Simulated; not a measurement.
# ScAl2 (100): surface energy and levels, part 2 of 2

This session takes ScAl2 and sets out to find the bulk's equilibrium cell, then cut the (100) surface, relax it and get its surface energy and levels.

DFT r2SCAN, scalar-relativistic, plane waves, PAW. The steps go on from the part before.

### 8 Relaxing the (100) slab

Contents of input.yaml:

```yaml
crystal:
  lattice:
    - [5.3424076609, 0.0, 0.0]
    - [0.0, 5.3424076609, 0.0]
    - [0.0, 0.0, 26.3329580547]
  atoms:
    - { symbol: Al, position: [0.75, 0.0, 0.2848141855] }
    - { symbol: Al, position: [0.25, 0.0, 0.2848141855] }
    - { symbol: Sc, position: [0.0, 0.5, 0.3206784879] }
    - { symbol: Al, position: [0.5, 0.75, 0.3565427903] }
    - { symbol: Al, position: [0.5, 0.25, 0.3565427903] }
    - { symbol: Sc, position: [0.0, 0.0, 0.3924070927] }
    - { symbol: Al, position: [0.25, 0.5, 0.4282713952] }
    - { symbol: Al, position: [0.75, 0.5, 0.4282713952] }
    - { symbol: Sc, position: [0.5, 0.0, 0.4641356976] }
    - { symbol: Al, position: [0.0, 0.25, 0.5] }
    - { symbol: Al, position: [0.0, 0.75, 0.5] }
    - { symbol: Sc, position: [0.5, 0.5, 0.5358643024] }
    - { symbol: Al, position: [0.75, 0.0, 0.5717286048] }
    - { symbol: Al, position: [0.25, 0.0, 0.5717286048] }
    - { symbol: Sc, position: [0.0, 0.5, 0.6075929073] }
    - { symbol: Al, position: [0.5, 0.75, 0.6434572097] }
    - { symbol: Al, position: [0.5, 0.25, 0.6434572097] }
    - { symbol: Sc, position: [0.0, 0.0, 0.6793215121] }
    - { symbol: Al, position: [0.25, 0.5, 0.7151858145] }
    - { symbol: Al, position: [0.75, 0.5, 0.7151858145] }
basis:
  ecutwfc: 500
kpoints:
  mp_grid: { grid: [7, 7, 1] }
hamiltonian:
  xc: r2scan
scf:
  occupations: { method: gaussian, width: 0.1 }
output:
  forces: true
  eigenvalues: true
  write_density: true
  write_potential: true
  elf: true
  volumetric_format: npy
relax:
  adjacent_minimum: "off"
  f_tol: 0.02
  max_steps: 60
efield:
  axis: 3
  dipole_correction: true
  ramp_width: 0.04
```

Command:

```sh
dft run input.yaml --threads 2 --pin off --max-ram 5120MiB --backend cpu --events-out ev --progress --plain --runs-dir out
```

What it wrote:

```text
Warning: RAYON_NUM_THREADS=2 ignored (pool sized by the plan → 2); use --threads N
Engine: dft, x86_64-unknown-linux-gnu
Pseudopotentials: kind: paw
Pseudopotential: Al, paw, valence charge 3, recommended cutoff 500 eV (meta_gga), Al.paw
Pseudopotential: Sc, paw, valence charge 11, recommended cutoff 500 eV (meta_gga), Sc.paw
Functional definition: r2SCAN
  parameter k0 = 0.174
  parameter k1 = 0.065
  parameter a1 = 4.9479
  exchange = r2scan_x(k0 = k0, k1 = k1, a1 = a1)
  correlation = r2scan_c
Crystal: 20 atoms, lattice volume = 751.577 Å³
Basis set: ecut = 500 eV, 19069 PW (Γ), exchange–correlation on 160×160×800 points (64 copies of the dense FFT grid, shifted against one another)
Bands: 74, of which v1, the nominal top of the filled ones, is band 54 counted from 1 (53 counted from 0)
Symmetry: 4 space group operations
k-points: 16 of 49
Non-local potential: Al, projectors of the file, l = 0: 2, l = 1: 2, l = 2: 1
Non-local potential: Sc, projectors of the file, l = 0: 3, l = 1: 2, l = 2: 3, l = 3: 1
PAW form: soft (Blöchl's): semilocal exchange-correlation on the pseudo side does not see the compensation charge
PAW frozen core: Al, regenerated for the run's functional (the file was generated under x = pbe(κ = 0.804, μ = 0.2195149727645171), c = pbe(β = 0.06672455060314922))
PAW frozen core: Sc, regenerated for the run's functional (the file was generated under x = pbe(κ = 0.804, μ = 0.2195149727645171), c = pbe(β = 0.06672455060314922))
PAW one-centre angular grid: Al, 302 points (default); XC on 160 Gauss nodes
PAW one-centre angular grid: Sc, 590 points (default); XC on 160 Gauss nodes
Initial density: superposition of atomic densities (neutral atoms: chi_scale 0, normalization atom), corrected by the library's trained network
Initial wavefunctions: pseudopotential atomic-orbital guess
Functional: x = r2scan, c = r2scan; τ floored in thin density (d = 2e-4 eV/Å³)
SCF iter   1: F=—  HF=-20413.843181 eV  |F-HF|=—  |Δ(HF+E_count)|=         —  Δρ=6.89e-3  dr2=1.94e0  dr2_τ=9.85e-2  ethr=1.77e-3  p=0.000 e·Å  D=9.69e-15 V/Å  ΔV_dip=-0.00 eV  dr2_dipole=1.89e-7  V_vac-E_F(+/−)=4.38/4.38 eV  ⟨swp⟩=9.8  Hψ=6694  notcnv=0
efield: sawtooth ramp at fractional position 0.9800 (placed from the atoms, in the widest stretch of the axis that holds none; the zero of the levels goes with the place), width 0.0400; the density the first Hamiltonian is built on has a dipole p = 0.000 e·Å; the dipole correction subtracts the counter field D = 9.69e-15 V/Å, which shifts the + side's vacuum level by -0.00 eV against the − side's; the planar-averaged density in the ramp window peaks in size at 3.4e-5 e/Å³
preconditioner: auto → LDOS  [metal: Δε(μ)=0.019 eV  Ē_g=5.207 eV  σ=0.100 eV  W_gap=0.10  n_scr=104 (ndim 8)  ℏωp=10.5 eV  f_vac=0.430  D(μ)=10.54/eV (n_scr^D=48)  β→1.0]
SCF iter   2: F=—  HF=-20413.932861 eV  |F-HF|=—  |Δ(HF+E_count)|=   8.97e-2  Δρ=2.59e-3  dr2=1.45e-1  dr2_τ=1.06e-2  ethr=1.77e-3  p=-0.000 e·Å  D=-1.20e-5 V/Å  ΔV_dip=0.00 eV  dr2_dipole=9.35e-8  V_vac-E_F(+/−)=4.29/4.29 eV  ⟨swp⟩=3.4  Hψ=2010  notcnv=0  defer=180
SCF iter   3: F=—  HF=-20413.938739 eV  |F-HF|=—  |Δ(HF+E_count)|=   5.88e-3  Δρ=9.93e-4  dr2=2.71e-2  dr2_τ=2.45e-4  ethr=1.34e-4  p=-0.000 e·Å  D=-2.80e-6 V/Å  ΔV_dip=0.00 eV  dr2_dipole=1.74e-9  V_vac-E_F(+/−)=4.29/4.29 eV  ⟨swp⟩=2.5  Hψ=1831  notcnv=0  defer=180
SCF iter   4: F=—  HF=-20413.937537 eV  |F-HF|=—  |Δ(HF+E_count)|=   1.20e-3  Δρ=3.24e-4  dr2=1.75e-3  dr2_τ=1.86e-5  ethr=2.51e-5  p=-0.000 e·Å  D=-5.41e-7 V/Å  ΔV_dip=0.00 eV  dr2_dipole=2.81e-8  V_vac-E_F(+/−)=4.29/4.29 eV  ⟨swp⟩=2.0  Hψ=1207  notcnv=0  defer=180
SCF iter   5: F=—  HF=-20413.937197 eV  |F-HF|=—  |Δ(HF+E_count)|=   3.39e-4  Δρ=8.02e-5  dr2=1.04e-4  dr2_τ=3.09e-6  ethr=1.62e-6  p=0.000 e·Å  D=3.78e-8 V/Å  ΔV_dip=-0.00 eV  dr2_dipole=2.34e-9  V_vac-E_F(+/−)=4.30/4.30 eV  ⟨swp⟩=2.1  Hψ=1895  notcnv=0  defer=180
SCF iter   6: F=—  HF=-20413.937212 eV  |F-HF|=—  |Δ(HF+E_count)|=   1.48e-5  Δρ=3.07e-5  dr2=1.96e-5  dr2_τ=1.01e-7  ethr=9.61e-8  p=0.000 e·Å  D=8.44e-8 V/Å  ΔV_dip=-0.00 eV  dr2_dipole=5.59e-11  V_vac-E_F(+/−)=4.30/4.30 eV  ⟨swp⟩=2.3  Hψ=1537  notcnv=0  defer=180
SCF iter   7: F=-20413.937212 eV  HF=-20413.937214 eV  |F-HF|=1.23e-6  |Δ(HF+E_count)|=   1.29e-6  Δρ=1.07e-5  dr2=1.84e-6  dr2_τ=6.93e-8  ethr=9.26e-9  p=0.000 e·Å  D=1.35e-8 V/Å  ΔV_dip=-0.00 eV  dr2_dipole=1.70e-13  V_vac-E_F(+/−)=4.30/4.30 eV  ⟨swp⟩=25.5  Hψ=13045  notcnv=0
SCF 1 converged in 7 iterations: F = -20413.937212 eV  dr2 = 1.84e-6
  Residual-converged pass: ⟨swp⟩=1.1  Hψ=1249  notcnv=0  max |occ|·‖R‖ = 7.0e-9 eV (tolerance 1.0e-8 eV)  dr2=1.84e-6  dr2_τ=6.93e-8  dr2_onsite=7.07e-8  max |Δocc| = 2.1e-10
relax step   1: F+E_penalty+E_count = -20413.93721227 eV  Δ(F+E_penalty+E_count) = +0.000e0 eV  max|allowed force component| = 4.190e-1 eV/Å  Δτ_max = 0.0000 Å  (7 SCF iters, dr2 threshold 1.00e-5 eV, accepted)
[... 12 lines left out ...]
relax step   2: F+E_penalty+E_count = -20413.98477716 eV  Δ(F+E_penalty+E_count) = -4.756e-2 eV  max|allowed force component| = 2.256e-1 eV/Å  Δτ_max = 0.0754 Å  (6 SCF iters, dr2 threshold 1.10e-5 eV, accepted)
[... 9 lines left out ...]
relax step   3: F+E_penalty+E_count = -20413.99860025 eV  Δ(F+E_penalty+E_count) = -1.382e-2 eV  max|allowed force component| = 2.377e-2 eV/Å  Δτ_max = 0.0328 Å  (5 SCF iters, dr2 threshold 3.18e-6 eV, accepted)
[... 8 lines left out ...]
relax step   4: F+E_penalty+E_count = -20413.99894702 eV  Δ(F+E_penalty+E_count) = -3.468e-4 eV  max|allowed force component| = 1.250e-2 eV/Å  Δτ_max = 0.0053 Å  (5 SCF iters, accepted)
iter 1 solved again at ethr=7.88e-11 eV; its pass at ethr=3.10e-3 eV (dr2=8.51e-8 eV) is discarded
SCF iter   1: F=—  HF=-20413.998947 eV  |F-HF|=—  |Δ(HF+E_count)|=         —  Δρ=2.36e-6  dr2=8.45e-8  dr2_τ=2.19e-9  ethr=7.88e-11  p=0.000 e·Å  D=2.69e-9 V/Å  ΔV_dip=-0.00 eV  dr2_dipole=1.90e-14  V_vac-E_F(+/−)=4.34/4.34 eV  ⟨swp⟩=1.0  Hψ=3344  notcnv=0
efield: sawtooth ramp at fractional position 0.9800 (kept from the solve that this one continues, or follows in the run), width 0.0400; the density the first Hamiltonian is built on has a dipole p = 0.000 e·Å; the dipole correction subtracts the counter field D = 2.69e-9 V/Å, which shifts the + side's vacuum level by -0.00 eV against the − side's; the planar-averaged density in the ramp window peaks in size at 3.6e-7 e/Å³
preconditioner: auto → LDOS  [metal: Δε(μ)=0.016 eV  Ē_g=5.088 eV  σ=0.100 eV  W_gap=0.09  n_scr=104 (ndim 8)  ℏωp=10.5 eV  f_vac=0.428  D(μ)=12.85/eV (n_scr^D=78)  β→1.0]
SCF iter   2: F=-20413.998947 eV  HF=-20413.998947 eV  |F-HF|=3.66e-9  |Δ(HF+E_count)|=   1.83e-8  Δρ=9.26e-7  dr2=1.21e-8  dr2_τ=2.56e-10  ethr=7.83e-11  p=-0.000 e·Å  D=-5.14e-10 V/Å  ΔV_dip=0.00 eV  dr2_dipole=3.07e-15  V_vac-E_F(+/−)=4.34/4.34 eV  ⟨swp⟩=10.6  Hψ=7167  notcnv=0
SCF 5 converged in 2 iterations: F = -20413.998947 eV  dr2 = 1.21e-8
WARN: The output density's exchange-correlation potential varies sharply where the density is thin. Do not read a vacuum level from v_tot or v_xc, or from such a field of the output density. On a cell that repeats whose density bears no net charge and no dipole along the vacuum's axis use v_es (v_loc + v_h of the components); under efield.dipole_correction with no amplitude use v_es + v_field, which holds any external_charges[].barrier, or the levels of the report's work_function block, which leave it out; under a non-zero efield.amplitude the vacuum is tilted and has no level; on a cell that repeats and bears such a dipole with no correction it is tilted too, and efield.dipole_correction with no amplitude gives each side of its ramp a level where efield: is served; in a cell that repeats whose density bears a net charge (total_charge, or a fill off its count) it is curved and has none; of a slab under crystal.periodic whose density bears no net charge use v_es, which has a level on each side, short of where the two are joined; of another it falls or rises all the way out and has none; of a slab beside external_charges read slab_vacuum_level instead, which it has where they leave it neutral. The grid or the basis barely resolves most such structure, and the values can differ between equally converged runs; as a rule a tighter scf.convergence.dr2_threshold does not remove it. Where the density itself ripples (under the LDA too) a higher basis.ecutwfc lessens it. The files hold the spikes' plane waves up to the density's cutoff. Files: v_tot_of_output_density and the like, and their columns of v_z.tsv (output.write_potential); v_xc_of_output_density and the like, and their columns of v_comp_z.tsv (output.write_potential_components). Measured: with its Gaussian average of σ = 0.25 Å subtracted twice, the exchange-correlation potential is over 0.1 eV at 5680 of the grid points where the equally averaged density (valence and model cores) is under 1e-3 e/Å³, and 1.27 eV at the most among them, at an averaged density of 2.6e-8 e/Å³. The input density's (outcome.potential() and, of a run that writes arrays, v_tot and v_xc) is over 0.1 eV, so measured, at 216 points of its own thin density, 0.271 eV at the most. See output.write_potential in the manual, Limitations
SCF converged after 2 iterations
Free energy (F): -20413.998947 eV
Harris-Foulkes:  -20413.998947 eV  (|F-HF|=3.66e-9)
Internal energy: -20413.934704 eV  (E = F + TS)
E sigma→0 (E₀):  -20413.966826 eV
Entropy (-TS):   -0.064243 eV (-3.212 meV/atom)
Fermi energy:    2.095382 eV
Dipole field:    D = -0.000000 V/Å  (p = -0.000000 e·Å, saw-weighted, corrected)
Work function:   Φ+ = 4.3417 eV   Φ− = 4.3417 eV
Levels:          The Fermi level and band energies are counted from a zero that moves with the ramp; work functions are not
--- Per-component energies (eV) ---
  E_band       = -1668.558974
  E_kinetic    = 1883.222431
  E_local      = -53649.272940  (includes V_loc(G=0)·N_el)
  E_nonlocal   = 627.461444
  E_hartree    = 25727.893197
  E_xc         = -1112.040889
  E_vxc        = -1279.189434  (∫ρ·V_xc dr)
  E_paw        = -12409.719847  (= ΣΔE_a)
  E_vpaw       = -778.521564  (= ΣTr[D̂ρ^β])
  E_aug_tail   = 0.000019  (compensation charges beyond the density's cutoff)
  E_vtau       = 71.961521  (kinetic-family band-sum trace: ∫τ·v_τ [+ j·A + Jᵃ·Aᵃ] dr)
  E_efield     = 0.000000  (sawtooth field / dipole correction)
  E_vefield    = 0.000000  (∫n·V_field dr)
  E_ewald      = 18520.794344
  E_core_change = -2.272464  (= ΣΔE_core)
  E_smearing   = -0.064243  (= −TS)
  E_closure    = -0.000000  (closes the sum)
  Σ components = -20413.998947   (vs F -20413.998947, Δ=0.00e0)
--- Forces (eV/Å), atoms counted from 1 ---
  atom   1  Al     0.01244537     0.00000000     0.00153360
  atom   2  Al    -0.01244537     0.00000000     0.00153360
  atom   3  Sc    -0.00000000     0.00000000    -0.00050288
  atom   4  Al     0.00000000     0.00088122    -0.00136010
  atom   5  Al    -0.00000000    -0.00088122    -0.00136010
  atom   6  Sc     0.00000000     0.00000000     0.00051028
  atom   7  Al    -0.00073017     0.00000000    -0.00015324
  atom   8  Al     0.00073017     0.00000000    -0.00015324
  atom   9  Sc    -0.00000000     0.00000000    -0.00156983
  atom  10  Al     0.00000000    -0.00000001     0.00000003
  atom  11  Al     0.00000000     0.00000001     0.00000003
  atom  12  Sc     0.00000000     0.00000000     0.00156979
  atom  13  Al     0.00073021     0.00000000     0.00015316
  atom  14  Al    -0.00073021     0.00000000     0.00015316
  atom  15  Sc    -0.00000000     0.00000000    -0.00051025
  atom  16  Al    -0.00000000    -0.00088127     0.00136021
  atom  17  Al     0.00000000     0.00088127     0.00136021
  atom  18  Sc     0.00000000     0.00000000     0.00050294
  atom  19  Al    -0.01244521     0.00000000    -0.00153366
  atom  20  Al     0.01244521     0.00000000    -0.00153366
  max |Σ_I F_I| component: 4.24e-8 eV/Å
--- Band table (eV; the first three rows and the last of 16) ---
  k-point 0: bands = ["-49.9837", "-49.9837", "-49.4983", "-49.4945", "-49.4794", "-49.4609", "-27.7163", "-27.7163", "-27.6085", "-27.6085", "-27.5569", "-27.5569", "-27.2114", "-27.2010", "-27.1871", "-27.1797", "-27.1641", "-27.1409", "-27.1373", "-27.1283", "-27.0880", "-27.0796", "-27.0648", "-27.0582", "-8.0085", "-7.4227", "-6.5825", "-5.6014", "-4.5046", "-3.3264", "-2.2468", "-2.2040", "-1.9176", "-1.8253", "-1.7038", "-1.6297", "-1.5882", "-1.5062", "-1.1712", "-0.9454", "-0.8477", "-0.8164", "-0.2831", "-0.0908", "-0.0551", "-0.0341", "0.3749", "0.7358", "0.8498", "0.9299", "1.0570", "1.1766", "1.6250", "1.7824", "2.0186", "2.0202", "2.6268", "2.6670", "2.7849", "2.8031", "3.0848", "3.3947", "3.4117", "3.6364", "3.8717", "3.9306", "4.0343", "4.2628", "4.2881", "4.4382", "4.6893", "4.7333", "4.7453", "4.8064"]
[... 3 lines left out ...]
--- Relaxed structure (4 steps of the walk, 4 accepted, 0 SCFs on fresh bases) ---
  F+E_penalty+E_count = -20413.99894702 eV   max|allowed force component| = 1.250e-2 eV/Å
  atoms:
    - { symbol: Al, position: [0.7563052193985134, 0.0, 0.2840364171707819] }
    - { symbol: Al, position: [0.24369478060148642, 0.0, 0.2840364171707819] }
    - { symbol: Sc, position: [1.6273256151718391e-18, 0.5, 0.322579387506228] }
    - { symbol: Al, position: [0.5, 0.7528915978113053, 0.35593131231427727] }
    - { symbol: Al, position: [0.5, 0.24710840218869448, 0.35593131231427727] }
    - { symbol: Sc, position: [-8.960839068681648e-19, 0.0, 0.391233852420308] }
    - { symbol: Al, position: [0.2510868850988667, 0.5, 0.42816693074343337] }
    - { symbol: Al, position: [0.7489131149011331, 0.5, 0.42816693074343337] }
    - { symbol: Sc, position: [0.5, 0.0, 0.46506352275178386] }
    - { symbol: Al, position: [6.69710862043084e-20, 0.2499999996206868, 0.5000000000289778] }
    - { symbol: Al, position: [6.697108620430846e-20, 0.7500000003793131, 0.5000000000289778] }
    - { symbol: Sc, position: [0.5, 0.5, 0.5349364778764917] }
    - { symbol: Al, position: [0.7489131153607164, 0.0, 0.5718330696982328] }
    - { symbol: Al, position: [0.25108688463928347, 0.0, 0.5718330696982328] }
    - { symbol: Sc, position: [1.0300259281628257e-18, 0.5, 0.6087661474535532] }
    - { symbol: Al, position: [0.5, 0.7471084024711268, 0.6440686874394568] }
    - { symbol: Al, position: [0.5, 0.25289159752887314, 0.6440686874394568] }
    - { symbol: Sc, position: [-1.4933841005843418e-18, 0.0, 0.6774206117503381] }
    - { symbol: Al, position: [0.24369477778183957, 0.5, 0.7159635827254898] }
    - { symbol: Al, position: [0.7563052222181604, 0.5, 0.7159635827254898] }
```

Run time: 11 min. Hardware: 2 threads of Intel Xeon at 2.70GHz, shared host; peak memory 2.9 GiB.

The steps of the relaxation:

```
step  energy from step 1 (eV/cell)  largest force component (eV/Å)
   1                        0.0000                          0.4190
   2                       -0.0476                          0.2256
   3                       -0.0614                          0.0238
   4                       -0.0617                          0.0125
```

Step 1 is the start.

Read from this run: work function 4.34 eV.

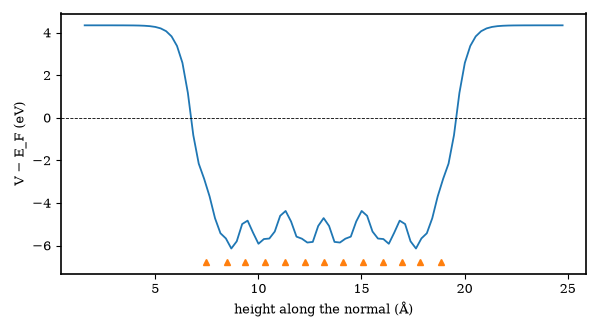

Plane-averaged electrostatic potential energy of an electron across the slab, counted from the Fermi level; triangles mark the atomic planes. The flat parts are the vacuum levels.

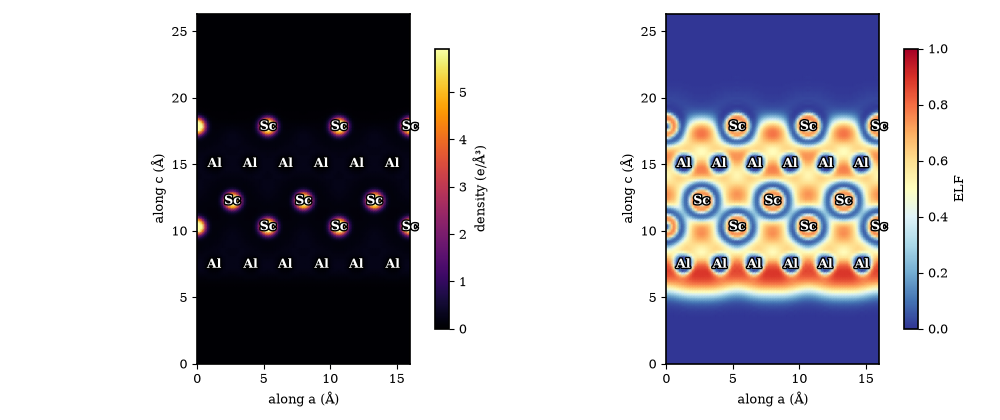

Density (left) and ELF (right) in a lattice plane of the grid's cell (edges 5.34 and 26.33 Å, at 0.000 of the third edge), which holds Al and Sc. Only atoms in the plane are labelled; the density scale stops at 5.92 e/Å³. Both are smooth fields of the valence electrons: close to the nuclei they are not physical.

Outside the cores ELF peaks at 0.89 beside Al, off the lines to its neighbours, 1.3 Å from Al; 0.79 on the Al–Al line, 1.4 Å from Al; 0.78 between the atoms, 1.4 Å from Al.

### 9 What the (100) slab gives

|  | as cut | relaxed |
| --- | --- | --- |
| work function | 4.30 eV | 4.34 eV |
| dipole along +c (e·Å/cell) | 0.000 | 0.000 |

Spacings of the planes, from the bottom up:

```
plane  atoms  spacing to the next, as cut (Å)  relaxed (Å)  change (%)  rumpling (Å)
    1    Al2                            0.944        1.015        +7.5         0.000
    2     Sc                            0.944        0.878        -7.0         0.000
    3    Al2                            0.944        0.930        -1.6         0.000
    4     Sc                            0.944        0.973        +3.0         0.000
    5    Al2                            0.944        0.972        +2.9         0.000
    6     Sc                            0.944        0.920        -2.6         0.000
    7    Al2                            0.944        0.920        -2.6         0.000
    8     Sc                            0.944        0.972        +2.9         0.000
    9    Al2                            0.944        0.973        +3.0         0.000
   10     Sc                            0.944        0.930        -1.6         0.000
   11    Al2                            0.944        0.878        -7.0         0.000
   12     Sc                            0.944        1.015        +7.5         0.000
   13    Al2                                                                   0.000
```

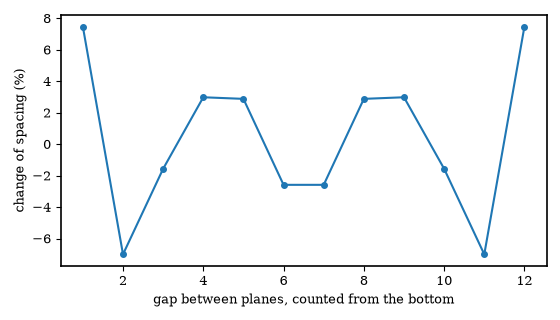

Change of each interlayer spacing on relaxation.

### 10 Outcome

This closing draws on all 2 parts.

| quantity | value |
| --- | --- |
| bulk: relaxed cell (conventional) | a = 7.555 Å, b = 7.555 Å, c = 7.555 Å, α = 90.00°, β = 90.00°, γ = 90.00° |
| bulk: space group (0.01 Å) | Fd-3m (No. 227) |
| bulk: volume | 17.97 Å³/atom |
| slab (100), cut with Al on top | not stoichiometric |
| work function, (100), cut with Al on top | 4.34 eV |

Relaxation left the bulk's volume within 0.5 % of the start. The outermost spacing of (100) expands by 7.5 %, and relaxation gains 0.017 J/m² a face. This cut is not stoichiometric (Sc3Al7); a surface energy would need chemical potentials.
